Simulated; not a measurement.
# How the atoms sit in ZnSe₂

ZnSe₂ in the cubic space group Pa3̄, with a = 6.239 Å. The picture shows the structure after relaxing cell and atoms with PBEsol.

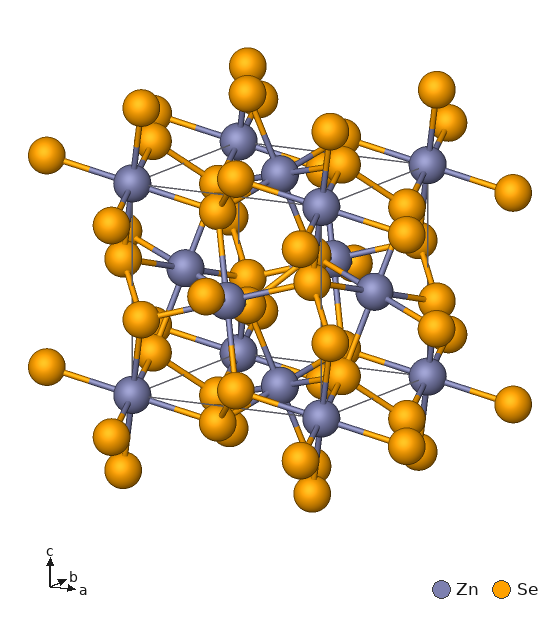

The frame is the conventional cell. Atoms beyond the cell are drawn where they complete the neighbours of those inside.

## Read from the plot

1. How many Se atoms surround each Zn, and how are they arranged?
2. And seen from Se: to which atoms is it bound?

## Answers

1. Six Se, at the corners of an octahedron, 2.62 Å away.
2. To one Se and three Zn.

The run says nothing on whether this crystal structure is the stable one.

Run time: 23 s on 4 threads of Arm Neoverse V1, shared host (cell relaxation, PBEsol, ZnSe2, 12 atoms, k-mesh 4×4×4, cutoff 420 eV).
